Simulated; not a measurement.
# Be3N2 (P6_3/mmc): H_i (bond centre, by N), q = 0

Aim: the structure, spin and electronic states of H_i (bond centre, by N) in Be3N2 (P6_3/mmc) with charge 0. The model is a cell of 120 host atoms with 1 H put in.

Program: an electronic-structure code. Level of theory: plane-wave PAW DFT, PBEsol; relaxation and single points of a defect supercell. Results are calculated unless marked as measured.

### Step 1. Set-up

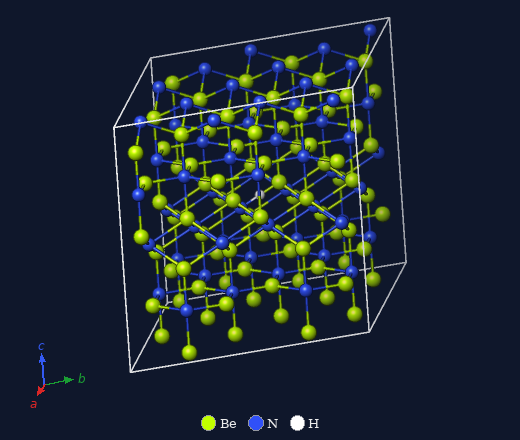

Start, viewed slightly off an axis; beryllium green, nitrogen blue, hydrogen white. Some periodic images of atoms are drawn too.

The cell holds 121 atoms: 72 Be, 48 N and 1 H. Its edges and angles: a = 9.829 Å, b = 9.829 Å, c = 9.710 Å, α = 90.0°, β = 90.0°, γ = 120.0°. It derives from Be3N2 (space group P6_3/mmc). Nearest the centre at fractional (0.500, 0.583, 0.539): H121 at 0.00 Å, Be94 at 0.90 Å, N112 at 0.90 Å, Be42 at 1.82 Å, Be101 at 1.82 Å, Be95 at 2.20 Å, Be6 at 2.20 Å, N54 at 2.20 Å.

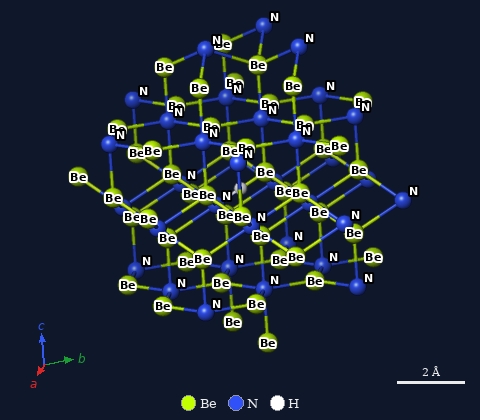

The atoms within 5 Å of the centre.

Known beforehand: the electronic dielectric constant, (4.54, 4.54, 5.47), and the static one, (11.71, 11.71, 32.82), from a response run on this crystal (DFPT, PBEsol) at that run's own cell.

The cell's shortest repeat is 9.7 Å.

The total moment is held at 1 μB.

### Step 2. Relaxation, PBEsol

Each atom starts 0.05 Å or so off its site in a random direction: a symmetric start keeps its symmetry, and would miss off-centre moves and Jahn–Teller distortions. Forces are taken at one point at (¼, ¼, ¼). The electron count is odd, so at least one spin is unpaired; this run locks the moment at 1 μB.

q0_M1.relax/input.yaml

```yaml
crystal:
  lattice:
    - [4.25594168, 2.45716908, 0.0]
    - [-4.25594168, 2.45716908, 0.0]
    - [0.0, 0.0, 9.71005664]
  atoms:
    - { symbol: Be, position: [0.0, 0.66666667, 0.07824696] }
    - { symbol: Be, position: [0.33333333, 0.33333333, 0.07824696] }
    - { symbol: Be, position: [0.66666667, 0.0, 0.07824696] }
    - { symbol: Be, position: [0.0, 0.33333333, 0.57824696] }
    - { symbol: Be, position: [0.33333333, 0.0, 0.57824696] }
    - { symbol: Be, position: [0.66666667, 0.66666667, 0.57824696] }
    - { symbol: Be, position: [0.0, 0.33333333, 0.92175304] }
    - { symbol: Be, position: [0.33333333, 0.0, 0.92175304] }
    - { symbol: Be, position: [0.66666667, 0.66666667, 0.92175304] }
    - { symbol: Be, position: [0.0, 0.66666667, 0.42175304] }
    - { symbol: Be, position: [0.33333333, 0.33333333, 0.42175304] }
    - { symbol: Be, position: [0.66666667, 0.0, 0.42175304] }
    - { symbol: Be, position: [0.0, 0.0, 0.25] }
    - { symbol: Be, position: [0.33333333, 0.66666667, 0.25] }
    - { symbol: Be, position: [0.66666667, 0.33333333, 0.25] }
    - { symbol: Be, position: [0.0, 0.0, 0.75] }
    - { symbol: Be, position: [0.33333333, 0.66666667, 0.75] }
    - { symbol: Be, position: [0.66666667, 0.33333333, 0.75] }
    - { symbol: "N", position: [0.0, 0.0, 0.0] }
    - { symbol: "N", position: [0.33333333, 0.66666667, 0.0] }
    - { symbol: "N", position: [0.66666667, 0.33333333, 0.0] }
    - { symbol: "N", position: [0.0, 0.0, 0.5] }
    - { symbol: "N", position: [0.33333333, 0.66666667, 0.5] }
    - { symbol: "N", position: [0.66666667, 0.33333333, 0.5] }
    - { symbol: "N", position: [0.0, 0.66666667, 0.25] }
    - { symbol: "N", position: [0.33333333, 0.33333333, 0.25] }
    - { symbol: "N", position: [0.66666667, 0.0, 0.25] }
    - { symbol: "N", position: [0.0, 0.33333333, 0.75] }
    - { symbol: "N", position: [0.33333333, 0.0, 0.75] }
    - { symbol: "N", position: [0.66666667, 0.66666667, 0.75] }
  supercell: [2, 2, 1]
  defects:
    - { interstitial: { symbol: H, position: [0.5, 0.583333, 0.539243] } }
basis:
  ecutwfc: 420
  xc_grid: 2
hamiltonian:
  xc: pbesol
kpoints:
  mp_grid: { grid: [1, 1, 1], shift: [0.25, 0.25, 0.25] }
magnetization:
  spin_polarized: true
  initial_magnetization: 1
  spin_locking: { lock_magnetization: hard }
scf:
  occupations: { method: fixed }
  max_iter: 60
output:
  forces: true
  charged_corrections:
    epsilon: [4.54, 4.54, 5.47]
    static_epsilon: [11.71, 11.71, 32.82]
relax:
  f_tol: 0.02
  max_steps: 80
  random_displacement: { amplitude: 0.05, seed: 6305 }
checkpoint:
  write: "../q0_M1.relax.run"
  compress: false
  write_wavefunctions: true
  write_every: 100000
```

The run is started by

```
$ dft run input.yaml --threads 4 --pin off --max-ram 7536MiB --backend cpu --events-out ev --progress --plain --runs-dir out
```

Numbers of over 12 decimals in the logs are rounded to 6 here.

The program printed:

```text
[... repeated set-up lines and file paths are left out, and long positions are rounded to six places ...]
Engine: dft, aarch64-unknown-linux-gnu
Pseudopotentials: kind: paw
Pseudopotential: Be, paw, valence charge 2, recommended cutoff 420 eV (normal), Be.paw
Pseudopotential: N, paw, valence charge 5, recommended cutoff 420 eV (normal), N.paw
Pseudopotential: H, paw, valence charge 1, recommended cutoff 420 eV (normal), H.paw
Functional definition: PBEsol
  exchange = pbesol_x
  correlation = pbesol_c
Crystal: 121 atoms, lattice volume = 812.349 Å³
Basis set: ecut = 420 eV, 15933 PW (Γ), exchange–correlation on 144×144×144 points (8 copies of the dense FFT grid, shifted against one another)
Bands: 314, of which v1, the nominal top of the filled ones, is band 193 counted from 1 (192 counted from 0)
Symmetry: 1 space group operations
k-points: 1
Non-local potential: Be, projectors of the file, l = 0: 2, l = 1: 2, l = 2: 1
Non-local potential: N, projectors of the file, l = 0: 2, l = 1: 2, l = 2: 1
Non-local potential: H, projectors of the file, l = 0: 2, l = 1: 1
PAW form: soft (Blöchl's): semilocal exchange-correlation on the pseudo side does not see the compensation charge
PAW frozen core: Be, regenerated for the run's functional, and the local potential with it (the file was generated under x = pbe(κ = 0.804, μ = 0.219515), c = pbe(β = 0.066725))
PAW frozen core: N, regenerated for the run's functional, and the local potential with it (the file was generated under x = pbe(κ = 0.804, μ = 0.219515), c = pbe(β = 0.066725))
PAW one-centre angular grid: Be, 110 points (default); XC on 64 Gauss nodes
PAW one-centre angular grid: N, 110 points (default); XC on 64 Gauss nodes
PAW one-centre angular grid: H, 110 points (default); XC on 64 Gauss nodes
Initial density: superposition of atomic densities (chi_scale 0.1, normalization cell, long waves kept (reshape's long-wave potential 0.04 eV rms))
Starting moments: Σ|m| = 1 μB on 121 of 121 sites
Initial wavefunctions: pseudopotential atomic-orbital guess
Functional: x = pbesol(κ = 0.804, μ = 0.123457), c = pbesol(β = 0.046)
SCF iter   1: F=—  HF=-24852.236500 eV  |F-HF|=—  |Δ(HF+E_count)|=         —  Δρ=6.02e-2 (↑5.97e-2 ↓6.02e-2)  dr2=1.34e2  dr2_m=4.79e-2  M=1.000 μB ∫|m|=1.000 μB  β_m=0.30  ethr=3.10e-3  ⟨swp⟩=5.0  Hψ=2336  notcnv=0  defer=238
preconditioner: auto → Resta (q_TF=auto, 2.409 Å⁻¹)  ε∞=3.4  [insulator: Δε(μ)=0.219 eV  Ē_g=16.439 eV  n_scr=198 (ndim 8)  ℏωp=25.6 eV  f_vac=0.000  ε∞_Penn≈3.4]
spin=Collinear: Resta preconditioning applied to the charge; magnetization (m = ρ↑ − ρ↓) channel mixes plain (no charge-response kernel on spin).
SCF iter   2: F=—  HF=-24820.842424 eV  |F-HF|=—  |Δ(HF+E_count)|=    3.14e1  Δρ=3.14e-2 (↑3.10e-2 ↓3.14e-2)  dr2=3.67e1  dr2_m=2.07e-2  M=1.000 μB ∫|m|=1.005 μB  β_m=0.45  ethr=3.10e-3  ⟨swp⟩=2.0  Hψ=1039  notcnv=0  defer=228
SCF iter   3: F=—  HF=-24811.008613 eV  |F-HF|=—  |Δ(HF+E_count)|=    9.83e0  Δρ=1.23e-2 (↑1.23e-2 ↓1.23e-2)  dr2=3.06e0  dr2_m=2.36e-3  M=1.000 μB ∫|m|=1.046 μB  β_m=0.71  ethr=3.10e-3  ⟨swp⟩=2.5  Hψ=902  notcnv=0  defer=232
SCF iter   4: F=—  HF=-24810.504792 eV  |F-HF|=—  |Δ(HF+E_count)|=   5.04e-1  Δρ=1.41e-3 (↑1.41e-3 ↓1.33e-3)  dr2=6.18e-2  dr2_m=1.28e-4  M=1.000 μB ∫|m|=1.088 μB  β_m=0.72  ethr=7.94e-4  ⟨swp⟩=2.0  Hψ=648  notcnv=0  defer=239
SCF iter   5: F=—  HF=-24810.508403 eV  |F-HF|=—  |Δ(HF+E_count)|=   3.61e-3  Δρ=6.25e-4 (↑5.76e-4 ↓6.25e-4)  dr2=9.88e-3  dr2_m=3.24e-5  M=1.000 μB ∫|m|=1.093 μB  β_m=0.72  ethr=1.61e-5  ⟨swp⟩=3.0  Hψ=797  notcnv=0  defer=239
SCF iter   6: F=—  HF=-24810.508624 eV  |F-HF|=—  |Δ(HF+E_count)|=   2.21e-4  Δρ=2.09e-4 (↑2.09e-4 ↓1.83e-4)  dr2=8.39e-4  dr2_m=1.08e-5  M=1.000 μB ∫|m|=1.096 μB  β_m=0.82  ethr=2.57e-6  ⟨swp⟩=2.0  Hψ=897  notcnv=0  defer=239
SCF iter   7: F=—  HF=-24810.508860 eV  |F-HF|=—  |Δ(HF+E_count)|=   2.37e-4  Δρ=9.87e-5 (↑9.87e-5 ↓5.08e-5)  dr2=2.59e-4  dr2_m=9.47e-6  M=1.000 μB ∫|m|=1.097 μB  β_m=0.69  ethr=2.18e-7  ⟨swp⟩=2.5  Hψ=789  notcnv=0  defer=239
SCF iter   8: F=—  HF=-24810.508826 eV  |F-HF|=—  |Δ(HF+E_count)|=   3.47e-5  Δρ=1.94e-5 (↑1.94e-5 ↓1.77e-5)  dr2=1.03e-5  dr2_m=1.14e-7  M=1.000 μB ∫|m|=1.097 μB  β_m=0.75  ethr=6.74e-8  ⟨swp⟩=2.5  Hψ=783  notcnv=0  defer=239
SCF iter   9: F=-24810.508826 eV  HF=-24810.508826 eV  |F-HF|=3.12e-7  |Δ(HF+E_count)|=   4.78e-7  Δρ=6.96e-6 (↑6.96e-6 ↓5.45e-6)  dr2=9.22e-7  dr2_m=2.10e-8  M=1.000 μB ∫|m|=1.097 μB  ethr=2.60e-9  ⟨swp⟩=3.5  Hψ=1407  notcnv=0
SCF 1 converged in 9 iterations: F = -24810.508826 eV  dr2 = 9.22e-7
  greatest PAW one-centre occupation: 0.836 electrons in one spin orbital (limit 2), on the N atom at site 111 (counted from 0), in its partial waves of l = 0
relax step   1: F+E_penalty+E_count = -24810.50882577 eV  Δ(F+E_penalty+E_count) = +0.000e0 eV  max|allowed force component| = 1.479e1 eV/Å  Δτ_max = 0.0000 Å  (9 SCF iters, dr2 threshold 1.00e-5 eV, accepted)
[... the SCF cycles and remarks between the steps are left out from here to the last step ...]
relax step   2: F+E_penalty+E_count = -24815.15065960 eV  Δ(F+E_penalty+E_count) = -4.642e0 eV  max|allowed force component| = 7.098e0 eV/Å  Δτ_max = 0.1643 Å  (7 SCF iters, dr2 threshold 1.00e-4 eV, accepted)
relax step   3: F+E_penalty+E_count = -24817.37791945 eV  Δ(F+E_penalty+E_count) = -2.227e0 eV  max|allowed force component| = 3.624e0 eV/Å  Δτ_max = 0.2000 Å  (6 SCF iters, dr2 threshold 1.00e-4 eV, accepted)
relax step   4: F+E_penalty+E_count = -24818.23550288 eV  Δ(F+E_penalty+E_count) = -8.576e-1 eV  max|allowed force component| = 8.897e-1 eV/Å  Δτ_max = 0.1956 Å  (6 SCF iters, dr2 threshold 1.00e-4 eV, accepted)
relax step   5: F+E_penalty+E_count = -24818.49944200 eV  Δ(F+E_penalty+E_count) = -2.639e-1 eV  max|allowed force component| = 5.355e-1 eV/Å  Δτ_max = 0.2000 Å  (6 SCF iters, dr2 threshold 4.95e-5 eV, accepted)
relax step   6: F+E_penalty+E_count = -24818.54808021 eV  Δ(F+E_penalty+E_count) = -4.864e-2 eV  max|allowed force component| = 7.863e-1 eV/Å  Δτ_max = 0.2000 Å  (7 SCF iters, dr2 threshold 1.79e-5 eV, accepted)
relax step   7: F+E_penalty+E_count = -24818.61059022 eV  Δ(F+E_penalty+E_count) = -6.251e-2 eV  max|allowed force component| = 4.780e-1 eV/Å  Δτ_max = 0.2000 Å  (6 SCF iters, dr2 threshold 1.00e-4 eV, accepted)
relax step   8: F+E_penalty+E_count = -24818.66687835 eV  Δ(F+E_penalty+E_count) = -5.629e-2 eV  max|allowed force component| = 2.018e-1 eV/Å  Δτ_max = 0.1926 Å  (6 SCF iters, dr2 threshold 8.44e-5 eV, accepted)
relax step   9: F+E_penalty+E_count = -24818.72249720 eV  Δ(F+E_penalty+E_count) = -5.562e-2 eV  max|allowed force component| = 1.701e-1 eV/Å  Δτ_max = 0.2000 Å  (7 SCF iters, dr2 threshold 7.26e-6 eV, accepted)
relax step  10: F+E_penalty+E_count = -24818.75435291 eV  Δ(F+E_penalty+E_count) = -3.186e-2 eV  max|allowed force component| = 4.003e-1 eV/Å  Δτ_max = 0.1952 Å  (8 SCF iters, dr2 threshold 5.16e-6 eV, accepted)
relax step  11: F+E_penalty+E_count = -24818.84761109 eV  Δ(F+E_penalty+E_count) = -9.326e-2 eV  max|allowed force component| = 5.113e-1 eV/Å  Δτ_max = 0.1952 Å  (6 SCF iters, dr2 threshold 1.00e-4 eV, accepted)
relax step  12: F+E_penalty+E_count = -24818.96998306 eV  Δ(F+E_penalty+E_count) = -1.224e-1 eV  max|allowed force component| = 4.583e-1 eV/Å  Δτ_max = 0.1958 Å  (6 SCF iters, dr2 threshold 1.00e-4 eV, accepted)
relax step  13: F+E_penalty+E_count = -24819.11543598 eV  Δ(F+E_penalty+E_count) = -1.455e-1 eV  max|allowed force component| = 7.892e-2 eV/Å  Δτ_max = 0.2000 Å  (6 SCF iters, dr2 threshold 1.00e-4 eV, accepted)
relax step  14: F+E_penalty+E_count = -24819.13183796 eV  Δ(F+E_penalty+E_count) = -1.640e-2 eV  max|allowed force component| = 2.035e-2 eV/Å  Δτ_max = 0.0585 Å  (7 SCF iters, accepted)
SCF iter   1: F=—  HF=-24819.132390 eV  |F-HF|=—  |Δ(HF+E_count)|=         —  Δρ=2.20e-4 (↑2.20e-4 ↓1.68e-4)  dr2=8.31e-4  dr2_m=1.12e-4  M=1.000 μB ∫|m|=1.055 μB  β_m=0.30  ethr=2.88e-6  ⟨swp⟩=5.0  Hψ=1168  notcnv=0  defer=239
SCF iter   2: F=—  HF=-24819.132340 eV  |F-HF|=—  |Δ(HF+E_count)|=   4.94e-5  Δρ=1.60e-4 (↑1.60e-4 ↓1.15e-4)  dr2=3.92e-4  dr2_m=5.99e-5  M=1.000 μB ∫|m|=1.055 μB  β_m=0.63  ethr=2.16e-7  ⟨swp⟩=2.0  Hψ=790  notcnv=0  defer=238
SCF iter   3: F=—  HF=-24819.132329 eV  |F-HF|=—  |Δ(HF+E_count)|=   1.17e-5  Δρ=2.49e-5 (↑2.49e-5 ↓2.26e-5)  dr2=1.46e-5  dr2_m=7.73e-7  M=1.000 μB ∫|m|=1.055 μB  β_m=0.60  ethr=1.02e-7  ⟨swp⟩=2.0  Hψ=724  notcnv=0  defer=230
SCF iter   4: F=—  HF=-24819.132235 eV  |F-HF|=—  |Δ(HF+E_count)|=   9.37e-5  Δρ=6.35e-6 (↑6.35e-6 ↓4.97e-6)  dr2=8.11e-7  dr2_m=2.74e-8  M=1.000 μB ∫|m|=1.055 μB  β_m=0.75  ethr=3.78e-9  ⟨swp⟩=2.0  Hψ=781  notcnv=0  defer=230
iter 5 did not close the SCF: its close was put off for a magnetic moment that had not settled (scf_convergence_deferred on its scf_iter line)
SCF iter   5: F=-24819.132235 eV  HF=-24819.132235 eV  |F-HF|=2.80e-8  |Δ(HF+E_count)|=   1.29e-7  Δρ=1.46e-6 (↑1.37e-6 ↓1.46e-6)  dr2=4.85e-8  dr2_m=7.64e-10  M=1.000 μB ∫|m|=1.055 μB  β_m=0.72  ethr=2.60e-11  ⟨swp⟩=3.0  Hψ=1406  notcnv=0
SCF iter   6: F=-24819.132235 eV  HF=-24819.132235 eV  |F-HF|=1.31e-9  |Δ(HF+E_count)|=   7.44e-9  Δρ=5.15e-7 (↑5.15e-7 ↓5.03e-7)  dr2=4.67e-9  dr2_m=2.67e-10  M=1.000 μB ∫|m|=1.055 μB  ethr=1.26e-11  ⟨swp⟩=1.0  Hψ=1418  notcnv=0
SCF 15 converged in 6 iterations: F = -24819.132235 eV  dr2 = 4.67e-9
relax step  15: F+E_penalty+E_count = -24819.13223476 eV  Δ(F+E_penalty+E_count) = -3.968e-4 eV  max|allowed force component| = 5.380e-3 eV/Å  Δτ_max = 0.0119 Å  (6 SCF iters, accepted)
NSCF: frozen V_eff on 1 k-points
the band table was solved once a step of the walk had ended and its energy, with any forces and stress, was formed, with the checks that follow a solve (3316 applications of the Hamiltonian). They found nothing against the state; [...]
SCF converged after 6 iterations
Stability checked in part: among states of this total moment the steps that led to this state did not find it unstable. No probe was made; neither looks for a lower state of another moment (fixed_total_moment; see scf.lower_state_search)
Magnetization: 1.0000 μB (193.0000 up, 192.0000 down)
Absolute magnetization: 1.0564 μB (∫|ρ↑−ρ↓|, with the PAW one-centre terms)
Spin contamination: 0.0017 ħ² per cell (⟨S²⟩ above its minimum at these occupations)
Per-site moments (μB) at R_I (Å): [(4.0932820922156635e-5, 0.684571), (4.095819411608727e-5, 0.684568), (0.000245854, 0.686889), [... 118 left out ...]
Free energy (F): -24819.132235 eV
Harris-Foulkes:  -24819.132235 eV  (|F-HF|=1.31e-9)
Internal energy: -24819.132235 eV  (E = F + TS)
E sigma→0 (E₀):  -24819.132235 eV
Fermi energy:    9.023686 (↑ 9.023686, ↓ 7.714284) eV
--- Per-component energies (eV) ---
  E_band       = 685.860011
  E_kinetic    = 7990.339612
  E_local      = -9699.492195  (includes V_loc(G=0)·N_el)
  E_nonlocal   = 2522.085120
  E_hartree    = 3082.315753
  E_xc         = -4347.559080
  E_vxc        = -5249.296667  (∫ρ·V_xc dr)
  E_paw        = -10021.538735  (= ΣΔE_a)
  E_vpaw       = -1042.411744  (= ΣTr[D̂ρ^β])
  E_aug_tail   = 0.003530  (compensation charges beyond the density's cutoff)
  E_ewald      = -14347.321238
  E_core_change = 2.034999  (= ΣΔE_core)
  E_smearing   = -0.000000  (= −TS)
  E_closure    = 0.000000  (closes the sum)
  Σ components = -24819.132235   (vs F -24819.132235, Δ=0.00e0)
--- Forces (eV/Å), atoms counted from 1 ---
  atom   1  Be     0.00006969    -0.00038547     0.00000285
  atom   2  Be    -0.00035991    -0.00028068     0.00004514
  [... 3 atoms left out ...]
  atom   6  Be    -0.00255782     0.00103535     0.00061989
  [... 35 atoms left out ...]
  atom  42  Be    -0.00071377    -0.00029265     0.00300388
  [... 11 atoms left out ...]
  atom  54  N     -0.00459420     0.00206311    -0.00287111
  [... 39 atoms left out ...]
  atom  94  Be    -0.00015465    -0.00271278     0.00105618
  atom  95  Be     0.00105489     0.00087072    -0.00189650
  [... 5 atoms left out ...]
  atom 101  Be     0.00011195    -0.00017968     0.00010615
  [... 4 atoms left out ...]
  atom 106  Be    -0.00132123    -0.00020301     0.00031729
  [... 5 atoms left out ...]
  atom 112  N      0.00452984     0.00253536    -0.00226822
  atom 113  N      0.00019288     0.00117692     0.00037039
  [... 7 atoms left out ...]
  atom 121  H     -0.00017818    -0.00036204    -0.00353611
  max |Σ_I F_I| component: 6.55e-5 eV/Å
--- Band table (eV) ---
  k-point 0 ↑: bands = ["-8.2010", "-7.9331", "-7.8917", "-7.8532", [... 306 left out ...] "19.5197", "19.5522", "19.6087", "19.6711"]
  k-point 0 ↓: bands = ["-8.1815", "-7.9040", "-7.8863", "-7.8395", [... 306 left out ...] "19.5269", "19.5627", "19.6265", "19.6850"]
--- Relaxed structure (15 steps of the walk, 15 accepted, 0 SCFs on fresh bases) ---
  F+E_penalty+E_count = -24819.13223476 eV   max|allowed force component| = 5.380e-3 eV/Å
  atoms:
    - { symbol: Be, position: [0.001873, 0.332118, 0.078029] }
    - { symbol: Be, position: [0.166328, 0.167679, 0.078036] }
    [... 3 atoms left out ...]
    - { symbol: Be, position: [0.335055, 0.339222, 0.578445] }
    [... 35 atoms left out ...]
    - { symbol: Be, position: [0.335248, 0.501056, 0.418996] }
    [... 11 atoms left out ...]
    - { symbol: N, position: [0.335090, 0.670180, 0.490745] }
    [... 39 atoms left out ...]
    - { symbol: Be, position: [0.496885, 0.662681, 0.578525] }
    - { symbol: Be, position: [0.666642, 0.500901, 0.576385] }
    [... 5 atoms left out ...]
    - { symbol: Be, position: [0.670146, 0.670498, 0.420604] }
    [... 4 atoms left out ...]
    - { symbol: Be, position: [0.502802, 0.500847, 0.764478] }
    [... 5 atoms left out ...]
    - { symbol: N, position: [0.504381, 0.500889, 0.490705] }
    - { symbol: N, position: [0.668516, 0.834316, 0.502537] }
    [... 7 atoms left out ...]
    - { symbol: H, position: [0.335123, 0.500899, 0.639458] }
```

The job ended after 5.7 min (4 threads of Arm Neoverse V2, shared host; peak memory 3 GiB; 22 min of CPU time).

The steps of the relaxation:

```
step  energy less that of the first step (eV)  largest force component (eV/Å)
   1                                   0.0000                         14.7853
   2                                  -4.6418                          7.0982
   3                                  -6.8691                          3.6238
   4                                  -7.7267                          0.8897
   5                                  -7.9906                          0.5355
   6                                  -8.0393                          0.7863
   7                                  -8.1018                          0.4780
   8                                  -8.1581                          0.2018
   9                                  -8.2137                          0.1701
  10                                  -8.2455                          0.4003
  11                                  -8.3388                          0.5113
  12                                  -8.4612                          0.4583
  13                                  -8.6066                          0.0789
  14                                  -8.6230                          0.0204
  15                                  -8.6234                          0.0054
```

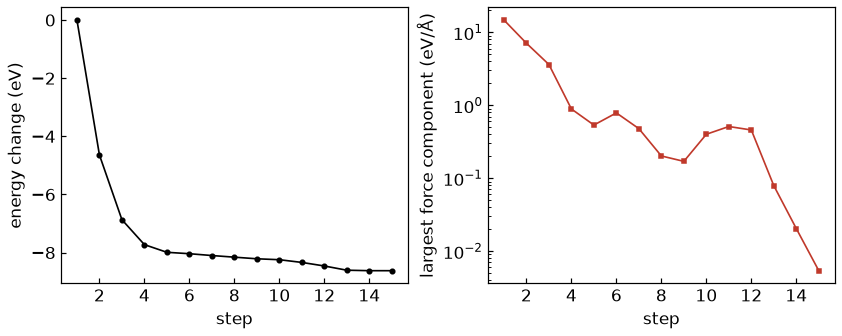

Energy and largest force along the relaxation.

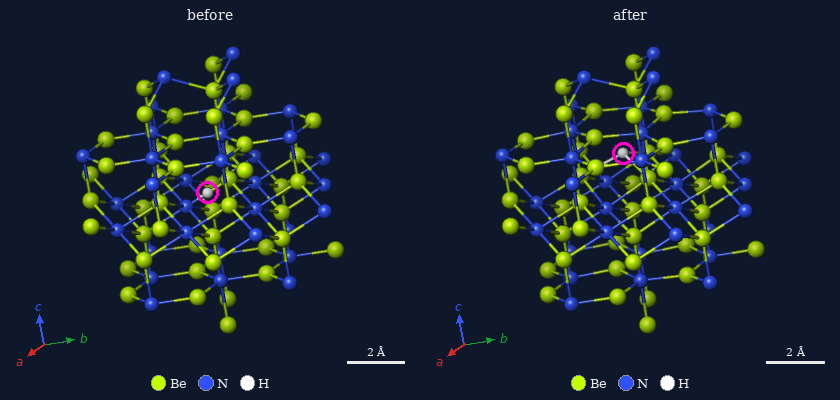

Before and after: the atoms that start within 5 Å of the centre. H121, which moves most, is ringed if it is among them.

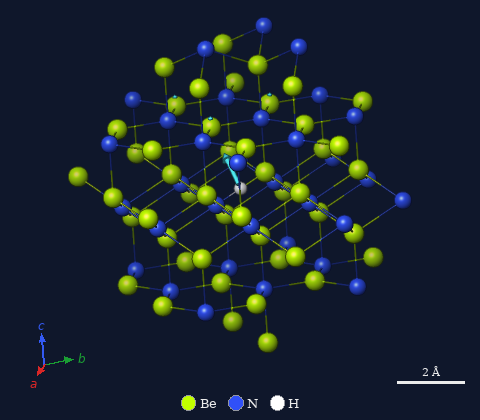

Displacements in the relaxation from the typed sites near the centre, scaled, the mean shift taken out; the longest in the cell stands for 1.71 Å.

The atoms that moved most (Å, from the sites as typed, ahead of the random displacement, the mean shift of all atoms taken out):

```
 atom      dx      dy      dz  length
 H121  -0.703  -1.218   0.970   1.709
Be106   0.015   0.015   0.138   0.139
 Be48  -0.003   0.015   0.137   0.138
 Be17   0.006  -0.001   0.137   0.137
 N112   0.028   0.023  -0.093   0.100
  N54  -0.016   0.023  -0.093   0.097
  N23   0.006  -0.015  -0.094   0.095
Be107   0.006   0.020  -0.083   0.086
```

The largest force component ends at 0.0054 eV/Å, within the tolerance of 0.02 eV/Å. The energy fell by 8.62 eV, counted from the randomly displaced start.

Neighbours of H121 at the end:

```
 atom  distance (Å)
  Be6         1.696
 Be35         1.696
 Be94         1.697
 N118         1.984
  N30         1.985
  N59         1.985
 Be48         2.047
Be106         2.047
 Be17         2.048
```

[end of part 1 of 2]

[Logs are printed without paths, hosts, clocks, repeated set-up lines and the standing remarks that a program may print on its own settings, such as how far it seeks lower states.]

[Hosts, paths, dates, database ids (printed as entryN), source tags and the programs' standing remarks are cut or masked in the printed files.]

[A defect's name tells the site on which it was built; relaxed atoms can leave that site.]

[For some hosts the program warned that the k-mesh of the response run may be too coarse for force constants and the static dielectric constant; such warnings are not shown here.]
